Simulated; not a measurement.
## Ta₂₃SbN₂₄ (charge −1): single-point calculation (part 1 of 2)

Ta₂₃SbN₂₄ (defect cell, 48 atoms in the cell, total charge −1), computed with DFT PBE, scalar-relativistic, plane waves, PAW, spin-polarised.

The structure derives from an entry of the Crystallography Open Database.

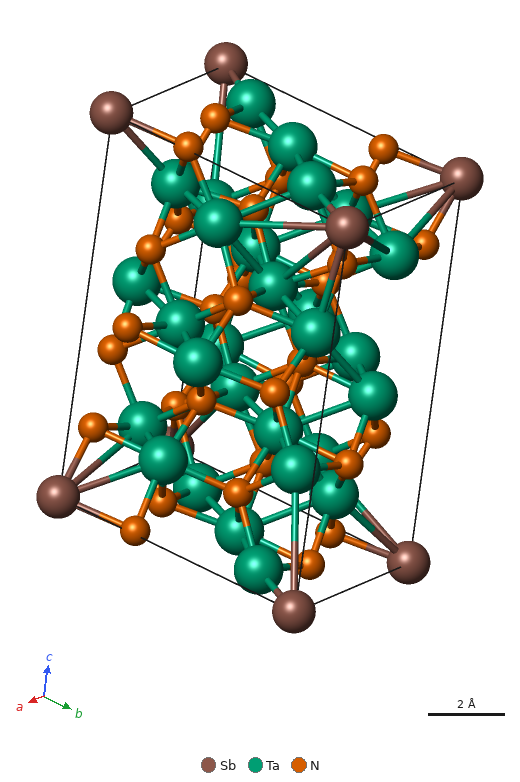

The input geometry (ball-and-stick view of the cell of the calculation, seen slightly off an axis). An atom can appear more than once, as a periodic image.

Summary

| quantity | value |
| --- | --- |
| outcome | converged |
| electrons treated | 435 |
| free energy | −244129.7657 eV |
| Fermi energy | 22.514 eV |
| gap on the k-point mesh | none (metallic) |
| net moment of the cell | 0.00 μB |
| integrated absolute moment | 0.00 μB |
| largest force (length of the vector) | 0.238 eV/Å |
| hardware | 8 threads of AMD EPYC (Zen 5), 32 GiB of memory available, shared host |
| wall time | 74 s (CPU time 9.8 min) |
| peak memory | 5 GiB |

Warnings of the run: some starting moments were not kept. The cell is charged and computed with a neutralising background, so its energy and pressure depend on the cell and aren't those of a real crystal. Spin–orbit coupling is left out, which matters for Ta.

Input file
```yaml
crystal:
  lattice:
    - [-4.572, 2.639645, 4.918]
    - [4.572, -2.639645, 4.918]
    - [4.572, 7.918936, -4.918]
  atoms:
    - { symbol: Sb, position: [-0.0028428085, -0.0051521146, 0.0001465061], spin: 0.2 }
    - { symbol: Ta, position: [0.4790959772, 0.5117661794, 8.02056e-05] }
    - { symbol: Ta, position: [0.3622395133, 0.8177826428, 0.1711915456] }
    - { symbol: Ta, position: [0.8543685226, 0.3305654116, 0.1778563232] }
    - { symbol: Ta, position: [0.644603619, 0.6822709924, 0.3333849184] }
    - { symbol: Ta, position: [0.1484137264, 0.187929249, 0.3425386974] }
    - { symbol: Ta, position: [0.0236502674, 0.4876083194, 0.5009208573] }
    - { symbol: Ta, position: [0.5227651507, -0.0132755974, 0.4991510947] }
    - { symbol: Ta, position: [0.3112517857, 0.348942651, 0.6667028829] }
    - { symbol: Ta, position: [0.8059042604, 0.8454471262, 0.6575456785] }
    - { symbol: Ta, position: [0.6765631654, 0.1528610859, 0.8223116471] }
    - { symbol: Ta, position: [0.1911315715, 0.6466675651, 0.8289633915] }
    - { symbol: Ta, position: [0.262673513, 0.2294658335, 8.62871e-05] }
    - { symbol: Ta, position: [0.7626404599, 0.7308558585, 8.99672e-05] }
    - { symbol: Ta, position: [0.5663926892, 0.1058923245, 0.1633734757] }
    - { symbol: Ta, position: [0.0676377504, 0.60614859, 0.1663231652] }
    - { symbol: Ta, position: [0.9317005507, 0.8953464448, 0.3319377391] }
    - { symbol: Ta, position: [0.4289900266, 0.3943178034, 0.331408276] }
    - { symbol: Ta, position: [0.2374207712, 0.7732688383, 0.5007153907] }
    - { symbol: Ta, position: [0.7367841399, 0.2726275099, 0.4994473857] }
    - { symbol: Ta, position: [0.5998549954, 0.5635140726, 0.6682455056] }
    - { symbol: Ta, position: [0.0976500301, 0.0629809292, 0.6687511057] }
    - { symbol: Ta, position: [0.901381917, 0.4398901272, 0.8338104583] }
    - { symbol: Ta, position: [0.4030732245, 0.9425738296, 0.8367315977] }
    - { symbol: "N", position: [0.2817935482, 0.1061633393, 0.1788324964], spin: 0.2 }
    - { symbol: "N", position: [0.7723410643, 0.6119321396, 0.1659145708] }
    - { symbol: "N", position: [0.6442335507, 0.9790570637, 0.333561869] }
    - { symbol: "N", position: [0.1431813288, 0.4799809848, 0.3347934405] }
    - { symbol: "N", position: [0.9424111239, 0.7750251072, 0.4971788867] }
    - { symbol: "N", position: [0.4453068664, 0.2779419354, 0.5029496238] }
    - { symbol: "N", position: [0.3107399682, 0.6455501704, 0.6665639894] }
    - { symbol: "N", position: [0.8084168097, 0.1452226668, 0.6653132961] }
    - { symbol: "N", position: [0.6064652563, 0.4461073138, 0.8342472729] }
    - { symbol: "N", position: [0.1029853205, 0.9274137486, 0.821340051], spin: 0.2 }
    - { symbol: "N", position: [0.9632459777, 0.3048373993, 5.8333e-05], spin: 0.2 }
    - { symbol: "N", position: [0.4752261072, 0.8087073387, 6.45674e-05] }
    - { symbol: "N", position: [0.3577940118, 0.5224075923, 0.1662802856] }
    - { symbol: "N", position: [0.8585348308, 0.036418845, 0.1755805969], spin: 0.2 }
    - { symbol: "N", position: [0.7239099091, 0.3942940043, 0.3356003144] }
    - { symbol: "N", position: [0.2274259214, 0.8916144742, 0.3346608337] }
    - { symbol: "N", position: [0.0250394883, 0.1896160948, 0.502810714] }
    - { symbol: "N", position: [0.5222744695, 0.6868765061, 0.4973242348] }
    - { symbol: "N", position: [0.38838376, 0.0588031433, 0.6645035055] }
    - { symbol: "N", position: [0.8928603348, 0.5570082715, 0.6654633241] }
    - { symbol: "N", position: [0.6830917156, 0.8609833904, 0.8245599917], spin: 0.2 }
    - { symbol: "N", position: [0.1916063029, 0.3561981198, 0.8338588015] }
    - { symbol: "N", position: [0.078482014, 0.702744056, 8.09519e-05], spin: 0.2 }
    - { symbol: "N", position: [0.5648802556, 0.2257104716, 7.1045e-05] }
magnetization:
  spin_polarized: true
total_charge: -1
basis:
  ecutwfc: 420
  fft_grid_basis: typed
kpoints:
  mp_grid: { grid: [2, 2, 2] }
hamiltonian:
  xc: pbe
  pseudopotentials: { kind: paw }
scf:
  occupations: { method: gaussian, width: 0.05 }
output:
  forces: true
  stress: false
  eigenvalues: true
  bader: true
  write_density: true
  volumetric_format: npy
  populations: true
```

Run as:
```bash
dft run input.yaml --threads 8 --pin off --max-ram 16384MiB --backend cpu --events-out ev --progress --plain --runs-dir out
```

Output
```
Engine: dft, x86_64-unknown-linux-gnu
Pseudopotentials: kind: paw
Pseudopotential: Sb, paw, valence charge 15, recommended cutoff 420 eV (normal), Sb.paw
Pseudopotential: Ta, paw, valence charge 13, recommended cutoff 420 eV (normal), Ta.paw
Pseudopotential: N, paw, valence charge 5, recommended cutoff 420 eV (normal), N.paw
Functional definition: PBE
  parameter kappa = 0.804
  parameter beta = 0.06672455060314922
  exchange = pbe_x(kappa = kappa, mu = beta*pi^2/3)
  correlation = pbe_c(beta = beta)
Crystal: 48 atoms, lattice volume = 474.821 Å³
Basis set: ecut = 420 eV, 9315 PW (Γ), exchange–correlation on 100×100×144 points (8 copies of the dense FFT grid, shifted against one another)
Bands: 267, of which v1, the nominal top of the filled ones, is band 218 counted from 1 (217 counted from 0)
Symmetry: 1 space group operations
Space group: P1 (ITA 1), of the structure as read, at distance tolerance 7.8e-5 Å
Magnetic group: BNS 1.1 (UNI 1), of the structure as read, at distance tolerance 7.8e-5 Å
k-points: 8
Non-local potential: Sb, projectors of the file, l = 0: 2, l = 1: 2, l = 2: 2, l = 3: 2
Non-local potential: Ta, projectors of the file, l = 0: 3, l = 1: 2, l = 2: 2, l = 3: 1
Non-local potential: N, projectors of the file, l = 0: 2, l = 1: 2, l = 2: 1
PAW form: soft (Blöchl's): semilocal exchange-correlation on the pseudo side does not see the compensation charge
PAW one-centre angular grid: Sb, 590 points (default); XC on 64 Gauss nodes
PAW one-centre angular grid: Ta, 590 points (default); XC on 64 Gauss nodes
PAW one-centre angular grid: N, 110 points (default); XC on 64 Gauss nodes
Initial density: superposition of atomic densities (chi_scale 0.1, normalization cell, long waves kept (reshape's long-wave potential 0.31 eV rms))
Starting moments: Σ|m| = 1.4 μB on 7 of 48 sites
Initial wavefunctions: pseudopotential atomic-orbital guess
Functional: x = pbe(κ = 0.804, μ = 0.2195149727645171), c = pbe(β = 0.06672455060314922)
SCF iter   1: F=—  HF=-244128.378076 eV  |F-HF|=—  |Δ(HF+E_count)|=         —  Δρ=4.22e-2 (↑4.22e-2 ↓3.84e-2)  dr2=1.23e2  dr2_m=1.08e-1  M=0.049 μB ∫|m|=0.189 μB  β_m=0.30  ethr=3.10e-3  ⟨swp⟩=6.0  Hψ=15723  notcnv=0  defer=316
Mixer restart at iter 1: flushing history
preconditioner: auto → Kerker (q_TF=auto, 2.689 Å⁻¹)  [metal: Δε(μ)=0.013 eV  Ē_g=10.812 eV  σ=0.050 eV  W_gap=0.15  n_scr=154 (ndim 8)  ℏωp=27.0 eV  f_vac=0.000  D(μ)=14.25/eV (n_scr^D=102)]
spin=Collinear: Kerker preconditioning applied to the charge; magnetization (m = ρ↑ − ρ↓) channel mixes plain (no charge-response kernel on spin).
SCF iter   2: F=—  HF=-244124.975189 eV  |F-HF|=—  |Δ(HF+E_count)|=    3.40e0  Δρ=2.94e-2 (↑2.94e-2 ↓2.76e-2)  dr2=6.54e1  dr2_m=5.83e-2  M=0.025 μB ∫|m|=0.151 μB  β_m=0.63  ethr=3.10e-3  ⟨swp⟩=2.1  Hψ=5293  notcnv=0  defer=662
SCF iter   3: F=—  HF=-244129.817120 eV  |F-HF|=—  |Δ(HF+E_count)|=    4.84e0  Δρ=8.99e-3 (↑8.74e-3 ↓8.99e-3)  dr2=3.42e0  dr2_m=6.95e-4  M=-0.001 μB ∫|m|=0.035 μB  β_m=0.73  ethr=3.10e-3  ⟨swp⟩=3.4  Hψ=6545  notcnv=0  defer=662
SCF iter   4: F=—  HF=-244129.600830 eV  |F-HF|=—  |Δ(HF+E_count)|=   2.16e-1  Δρ=3.46e-3 (↑3.44e-3 ↓3.46e-3)  dr2=2.21e-1  dr2_m=5.03e-5  M=-0.004 μB ∫|m|=0.007 μB  β_m=0.76  ethr=7.86e-4  ⟨swp⟩=4.2  Hψ=7176  notcnv=0  defer=642
SCF iter   5: F=—  HF=-244129.734529 eV  |F-HF|=—  |Δ(HF+E_count)|=   1.34e-1  Δρ=1.28e-3 (↑1.25e-3 ↓1.28e-3)  dr2=4.34e-2  dr2_m=9.51e-6  M=-0.002 μB ∫|m|=0.003 μB  β_m=0.86  ethr=5.07e-5  ⟨swp⟩=2.0  Hψ=6127  notcnv=0  defer=642
SCF iter   6: F=—  HF=-244129.765543 eV  |F-HF|=—  |Δ(HF+E_count)|=   3.10e-2  Δρ=3.88e-4 (↑3.81e-4 ↓3.88e-4)  dr2=5.28e-3  dr2_m=1.12e-6  M=-0.001 μB ∫|m|=0.002 μB  β_m=0.93  ethr=9.99e-6  ⟨swp⟩=2.0  Hψ=6218  notcnv=0  defer=642
SCF iter   7: F=—  HF=-244129.765758 eV  |F-HF|=—  |Δ(HF+E_count)|=   2.16e-4  Δρ=1.69e-4 (↑1.69e-4 ↓1.68e-4)  dr2=9.36e-4  dr2_m=3.27e-8  M=-0.000 μB ∫|m|=0.001 μB  β_m=0.92  ethr=1.21e-6  ⟨swp⟩=2.0  Hψ=6172  notcnv=0  defer=642
SCF iter   8: F=—  HF=-244129.765764 eV  |F-HF|=—  |Δ(HF+E_count)|=   6.07e-6  Δρ=5.87e-5 (↑5.87e-5 ↓5.84e-5)  dr2=8.34e-5  dr2_m=3.57e-9  M=-0.000 μB ∫|m|=0.000 μB  β_m=0.95  ethr=2.15e-7  ⟨swp⟩=2.0  Hψ=6160  notcnv=0  defer=642
SCF iter   9: F=—  HF=-244129.765708 eV  |F-HF|=—  |Δ(HF+E_count)|=   5.63e-5  Δρ=2.47e-5 (↑2.47e-5 ↓2.46e-5)  dr2=1.26e-5  dr2_m=1.21e-10  M=-0.000 μB ∫|m|=0.000 μB  β_m=0.93  ethr=1.92e-8  ⟨swp⟩=2.0  Hψ=6290  notcnv=0  defer=642
SCF iter  10: F=—  HF=-244129.765706 eV  |F-HF|=—  |Δ(HF+E_count)|=   1.78e-6  Δρ=7.71e-6 (↑7.67e-6 ↓7.71e-6)  dr2=2.00e-6  dr2_m=1.06e-10  M=-0.000 μB ∫|m|=0.000 μB  β_m=0.94  ethr=2.89e-9  ⟨swp⟩=2.0  Hψ=6192  notcnv=0  defer=642
SCF iter  11: F=—  HF=-244129.765706 eV  |F-HF|=—  |Δ(HF+E_count)|=   1.62e-7  Δρ=2.49e-6 (↑2.49e-6 ↓2.47e-6)  dr2=2.12e-7  dr2_m=9.67e-12  M=-0.000 μB ∫|m|=0.000 μB  β_m=0.97  ethr=4.59e-10  ⟨swp⟩=2.0  Hψ=5800  notcnv=0  defer=642
SCF iter  12: F=-244129.765706 eV  HF=-244129.765706 eV  |F-HF|=2.69e-8  |Δ(HF+E_count)|=   1.89e-9  Δρ=1.00e-6 (↑9.97e-7 ↓1.00e-6)  dr2=3.56e-8  dr2_m=8.03e-13  M=-0.000 μB ∫|m|=0.000 μB  ethr=2.30e-11  ⟨swp⟩=13.2  Hψ=23141  notcnv=0
SCF 1 converged in 12 iterations: F = -244129.765706 eV  dr2 = 3.56e-8
  greatest PAW one-centre occupation: 0.999 electrons in one spin orbital (limit 2), on the Ta atom at site 15 (counted from 0), in its partial waves of l = 0
```

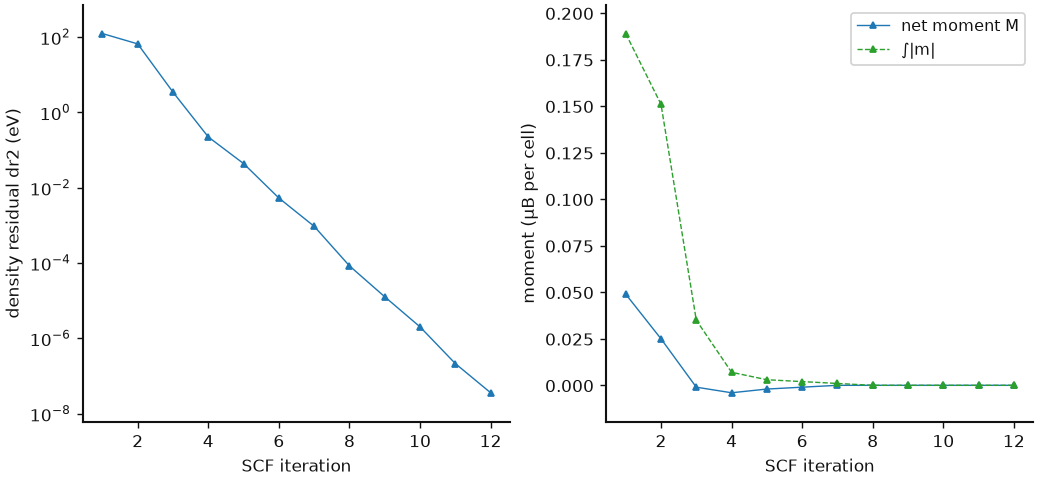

Convergence of the self-consistent field: density residual dr2 and magnetic moment against the SCF iteration. The residual falls at every step. The net moment stays at 0.0 μB per cell, and ∫|m| falls to zero.

```
WARN: the starting moments were not kept: the SCF closed with an absolute magnetisation of 5.3e-6 μB, where they sum to 1.4 μB in size (7 sites). That is at most 0.1 of that sum. Measured as dr2_m measures the in/out step, that magnetisation stands 5.4e-13 eV from none, at or under the dr2_threshold of 1.0e-7 eV: it is no larger than a step whose dr2_m would equal this threshold. The system may hold no moment; this SCF shows only that its start led to no more than that. To try another start: raise the starting moments (crystal.atoms[].spin, magnetization.per_species, magnetization.initial_magnetization, or on a non-collinear deck that types none of these the spinor_matrix: blocks that start its atoms; where the total moment is fixed, keep their sum and leave initial_magnetization as it is; typed ones take the place of any that the run laid by itself, positive ones on a crystal's lanthanoids without a Hubbard term where scf.initial_density.shell_occupations: [] is typed) or, if the notice of its spin-set hold's release reads "site moments contracting" or "site moments show no strong build", lengthen the hold (scf.mixing.spin_hold: { on: { confirm: 4 } }). Each may lead to a state that holds a moment. A second SCF, from the converged charge density, with the starting moments and any scf.initial_density.shell_occupations laid on it anew, would have followed, and was not run: the deck does not ask for one (magnetization.retry_lost_moments is false, the default). To let it run, set magnetization.retry_lost_moments: true and run the deck again, where that key's refused combinations let it; where memory then withholds it, that run's warning says so.
SCF converged after 12 iterations
Magnetization: -0.0000 μB (217.5000 up, 217.5000 down)
Absolute magnetization: 0.0000 μB (∫|ρ↑−ρ↓|, with the PAW one-centre terms)
Spin contamination: 0.0000 ħ² per cell (⟨S²⟩ above its minimum at these occupations)
Per-site moments (μB) at R_I (Å): [(1.1583841660684667e-8, 0.8893762810154127), (3.248864381120486e-8, 0.8837666762897989), (1.7433767485274782e-8, 0.8715926942973723), (-2.7195529365697382e-8, 0.8603626218161639), (6.786456690697081e-10, 0.8831375096549645), (1.2081950698716455e-8, 0.8756812891558845), (1.610062694779498e-8, 0.88618663029831), (1.631578836293931e-8, 0.8861186727260133), (1.4967026149359165e-8, 0.8830725344927192), (1.892205585685672e-8, 0.8755742047433209), (-2.5135383924642235e-8, 0.8604114759506614), (2.3648122665241367e-8, 0.8715878881754778), (-1.5362810796268547e-7, 0.8838195977399871), (-1.225829213515768e-7, 0.8837540899336329), (-8.73538304509694e-8, 0.8707025528265093), (-7.630302137095129e-8, 0.8580924612873011), (-1.1086652947434538e-7, 0.8773570946319775), (-1.6401952414914236e-7, 0.8686271548560448), (-1.6146338800324406e-7, 0.8736600668350566), (-1.6815577011971185e-7, 0.8736289673771125), (-1.1634032548896101e-7, 0.8774623064773898), (-1.7422583739360007e-7, 0.868678502420822), (-6.155494792059096e-8, 0.8581737691814633), (-8.460857706673932e-8, 0.8708732038379835), (9.471198276145153e-8, 0.8686271548560448), (9.844112317855953e-10, 0.8797043682980898), (-1.1690510679113656e-8, 0.8768869716185816), (-1.389054468576391e-8, 0.8764692739409939), (8.543338001477797e-9, 0.8736600668350566), (9.832917263540653e-9, 0.8736289673771125), (-1.2678703867963183e-8, 0.876957452503887), (-1.24269943104744e-8, 0.8765942773223597), (-1.4193672777553897e-9, 0.8798345165994208), (1.0303483826608111e-7, 0.868678502420822), (1.1426932772413142e-7, 0.9016940680145691), (-9.44355761308272e-9, 0.8846755677149986), (-1.2308565191607402e-8, 0.8715926942973723), (9.49312831417463e-8, 0.8733620271317835), (5.286372759444809e-9, 0.8603626218161639), (4.302923659685816e-9, 0.8773570946319775), (3.0977606352021723e-9, 0.8756812891558845), (8.689981019998363e-9, 0.8755742047433209), (7.520467969120533e-9, 0.8604114759506614), (1.0149725114784884e-8, 0.8774623064773898), (1.093263499656444e-7, 0.8733671935172412), (-1.0383426445596844e-8, 0.8715878881754778), (8.83143020077839e-8, 0.8580924612873011), (2.161716982231249e-8, 0.8806784936197636)]
Free energy (F): -244129.765706 eV
Harris-Foulkes:  -244129.765706 eV  (|F-HF|=2.69e-8)
Internal energy: -244129.744320 eV  (E = F + TS)
E sigma→0 (E₀):  -244129.755013 eV
Entropy (-TS):   -0.021386 eV (-0.446 meV/atom)
Fermi energy:    22.514024 eV
--- Per-component energies (eV) ---
  E_band       = -311.666157
  E_kinetic    = 12131.818100
  E_local      = -14363.849033  (includes V_loc(G=0)·N_el)
  E_nonlocal   = 1862.514979
  E_hartree    = 5229.278053
  E_xc         = -6720.649603
  E_vxc        = -6777.271623  (∫ρ·V_xc dr)
  E_paw        = -200810.236137  (= ΣΔE_a)
  E_vpaw       = -3623.445166  (= ΣTr[D̂ρ^β])
  E_aug_tail   = 0.006430  (compensation charges beyond the density's cutoff)
  E_ewald      = -41458.627110
  E_smearing   = -0.021386  (= −TS)
  E_closure    = -0.000000  (closes the sum)
  E_deformation_potential = -30.345879  (in the stress; not in F)
  Σ components = -244129.765706   (vs F -244129.765706, Δ=0.00e0)
```
